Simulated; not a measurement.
# Magnetic state of MoPO5 from several starts, part 2 of 2

Wanted: the moments of MoPO5 and the energy of each order that was tried.

Plane-wave spin-polarised DFT; first run at PBE with U = 2 eV on Mo d; each input names its own settings.

So far, largest site moment (μB): step 2 (run 1 (ferro ++)) 0.399.

## Step 3: Start 2: antiferro +− (continued)

Level of this step: PBE with U = 2 eV on Mo d; plane-wave spin-polarised DFT, collinear, default PAW files, self-consistent single point.

Site moment by atom:

```
atom  site moment (μB)
 Mo1             0.393
 Mo2            -0.393
  P3             0.000
  P4             0.000
  O5             0.015
  O6             0.015
  O7             0.015
  O8             0.015
  O9             0.052
 O10            -0.052
 O11            -0.015
 O12            -0.015
 O13            -0.015
 O14            -0.015
```

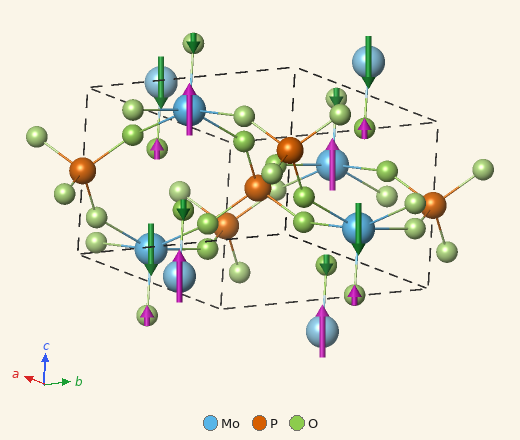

Site moment as arrows, the longest 0.393 μB. Up and down stand for the sign. Arrows give size and sign along the axis of quantisation, drawn up and down the page. Each arrow also spans its atom, so small moments look longer than they are. The two directions have two colours. Some periodic images of atoms are drawn too.

The run ends antiferromagnetic, with moments up to 0.393 μB, 0.240 meV an atom below the first run in free energy.

## Step 4: Run 3 (ferro ++)

The density is converged from the given moments; the state reached depends on that start.

An open shell under U can end in several orbital states, so this order is run again from the occupation matrices of the lowest run so far.

The input, input.yaml:

```yaml
crystal:
  lattice:
    - [6.20613052, 0.0, 0.0]
    - [0.0, 6.20613052, 0.0]
    - [0.0, 0.0, 4.21419894]
  atoms:
    - { symbol: Mo, position: [0.0, 0.5, 0.80537264], spin: 2.0 }
    - { symbol: Mo, position: [0.5, 0.0, 0.19462736], spin: 2.0 }
    - { symbol: P, position: [0.5, 0.5, 0.5] }
    - { symbol: P, position: [0.0, 0.0, 0.5] }
    - { symbol: O, position: [0.69291318, 0.55586234, 0.70942399] }
    - { symbol: O, position: [0.05586234, 0.80708682, 0.70942399] }
    - { symbol: O, position: [0.94413766, 0.19291318, 0.70942399] }
    - { symbol: O, position: [0.30708682, 0.44413766, 0.70942399] }
    - { symbol: O, position: [0.5, 0.0, 0.79686134] }
    - { symbol: O, position: [0.0, 0.5, 0.20313866] }
    - { symbol: O, position: [0.19291318, 0.05586234, 0.29057601] }
    - { symbol: O, position: [0.55586234, 0.30708682, 0.29057601] }
    - { symbol: O, position: [0.44413766, 0.69291318, 0.29057601] }
    - { symbol: O, position: [0.80708682, 0.94413766, 0.29057601] }
magnetization:
  spin_polarized: true
kpoints:
  mp_grid: { grid: [6, 6, 6] }
hamiltonian:
  xc: pbe
  hubbard:
    occupation_matrices:
      a0_more:
        matrix:
          - [0.392, 0.0, 0.0, 0.0, 0.0]
          - [0.0, 0.3787, 0.0, 0.0, 0.0]
          - [0.0, 0.0, 0.3787, 0.0, 0.0]
          - [0.0, 0.0, 0.0, 0.3872, 0.1882]
          - [0.0, 0.0, 0.0, 0.1882, 0.9083]
      a0_less:
        matrix:
          - [0.3723, 0.0, 0.0, 0.0, 0.0]
          - [0.0, 0.3412, 0.0, 0.0, 0.0]
          - [0.0, 0.0, 0.3412, 0.0, 0.0]
          - [0.0, 0.0, 0.0, 0.3172, -0.016]
          - [0.0, 0.0, 0.0, -0.016, 0.2051]
      a1_more:
        matrix:
          - [0.392, 0.0, 0.0, 0.0, 0.0]
          - [0.0, 0.3787, 0.0, 0.0, 0.0]
          - [0.0, 0.0, 0.3787, 0.0, 0.0]
          - [0.0, 0.0, 0.0, 0.3872, 0.1882]
          - [0.0, 0.0, 0.0, 0.1882, 0.9083]
      a1_less:
        matrix:
          - [0.3723, 0.0, 0.0, 0.0, 0.0]
          - [0.0, 0.3412, 0.0, 0.0, 0.0]
          - [0.0, 0.0, 0.3412, 0.0, 0.0]
          - [0.0, 0.0, 0.0, 0.3172, -0.016]
          - [0.0, 0.0, 0.0, -0.016, 0.2051]
    sites:
      - { site: 0, l: d, u_eff: 2.0, starting_ns: [{ spin: up, occupation_matrix: a0_more }, { spin: down, occupation_matrix: a0_less }] }
      - { site: 1, l: d, u_eff: 2.0, starting_ns: [{ spin: up, occupation_matrix: a1_more }, { spin: down, occupation_matrix: a1_less }] }
scf:
  occupations: { method: fermi_dirac, width: 0.1 }
  lower_state_search: "off"
checkpoint:
  write: ground.run
  compress: false
  write_wavefunctions: false
  write_every: 100000
```

Started as:

```
$ dft run input.yaml --threads 4 --pin off --max-ram 15360MiB --backend cpu --events-out ev --progress --plain --runs-dir out
```

Numbers of over 12 decimals in the logs are rounded to 6 here.

The log of the run:

```text
[...]
Crystal: 14 atoms, lattice volume = 162.314 Å³
Basis set: ecut = 420 eV, 3179 PW (Γ)
Bands: 65, of which v1, the nominal top of the filled ones, is band 49 counted from 1 (48 counted from 0)
Symmetry: 8 space group operations
[...]
k-points: 44 of 216
[...]
Starting moments: Σ|m| = 4 μB on 2 of 14 sites
[...]
Free energy (F): -17097.071620 eV
[...]
Internal energy: -17097.071184 eV  (E = F + TS)
E sigma→0 (E₀):  -17097.071402 eV
Entropy (-TS):   -0.000436 eV (-0.031 meV/atom)
Fermi energy:    8.636543 eV
[...]
--- Specified on-site occupations, and those of the state reported ---
  electrons in the specified blocks: 8.0438 specified, 8.0416 found
[...]
Occupation matrices written to <dir>
[key lines of the parts left out:]
SCF converged after 15 iterations
Magnetization: 2.0000 μB (50.0000 up, 48.0000 down)
```

Elapsed: 30 s, on 4 threads of Arm Neoverse V1, shared host; peak memory 1.1 GiB.

Site moment by atom:

```csv
atom,site moment (μB)
Mo1,0.399
Mo2,0.399
P3,0.006
P4,0.006
O5,0.020
O6,0.020
O7,0.020
O8,0.020
O9,-0.050
O10,-0.050
O11,0.020
O12,0.020
O13,0.020
O14,0.020
```

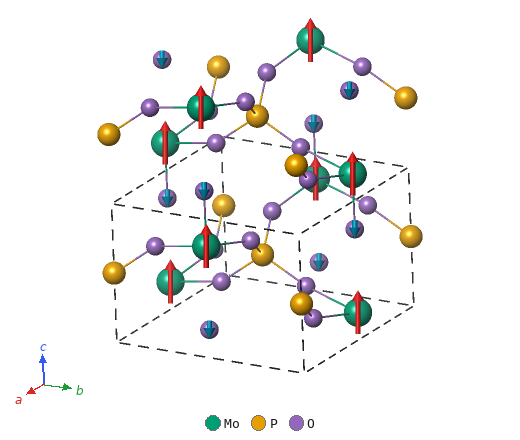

Site moment as arrows, the longest 0.399 μB. Up and down stand for the sign. Arrows give size and sign along the axis of quantisation, drawn up and down the page. Each arrow also spans its atom, so small moments look longer than they are. The two directions have two colours. Bonds to atoms that aren't drawn are left out. 1×1×2 cells are drawn. Some periodic images of atoms are drawn too.

The run ends ferromagnetic, with moments up to 0.399 μB.

It ends on the same state as the earlier run of this order.

## Step 5: The states side by side

Lowest of the starts tried; no proof of the ground state. Ranking, by row:

```csv
typed order,final state,order kept,energy over the lowest (meV an atom),energy (meV a magnetic atom),largest moment (μB),net moment (μB a cell),atoms
antiferro +-,antiferromagnetic,yes,0,0,0.393,0,14
ferro ++,ferromagnetic,yes,0.24,1.681,0.399,2,14
```

## Step 6: Results

- lowest state found: antiferromagnetic (typed antiferro +−)
- largest site moment in that state: 0.393 μB
- net moment a cell in that state: 0 μB
- next state: ferromagnetic, 1.68 meV a magnetic atom higher

Of the runs that finished, the antiferromagnetic state from the start «antiferro +−» lies lowest, with moments up to 0.393 μB, 1.7 meV a magnetic atom below the next, a ferromagnetic state. The two lowest states lie so close that the mesh, the functional or spin–orbit coupling could swap them. The moments on Mo change by no more than 2 % between the orders, so they keep their size.

**Limits.** Only 2 distinct end states were reached, which is no proof of the ground state: further patterns and wavevectors are not in the ranking. The cell is a computed entry of a database, at its computed volume; whether it is the phase that this substance takes at low temperature was not checked, so the results belong to this structure alone. The self-consistent state leaves out spin–orbit coupling, though moments sit on 4d or 5d atoms. The program's own search for lower states was off in the run that this rests on.

[Logs and program files are shortened in this print: banners, set-up blocks, solver, clock and traceback lines can be left out without a mark of their own.]

[Logs are printed without paths, hosts, clocks, repeated set-up lines and the standing remarks that a program may print on its own settings, such as how far it seeks lower states.]

[Hosts, paths, dates, database ids (printed as entryN), source tags and the programs' standing remarks are cut or masked in the printed files.]

[Where a cell is said to come from a database of computed structures, the database is the Materials Project.]
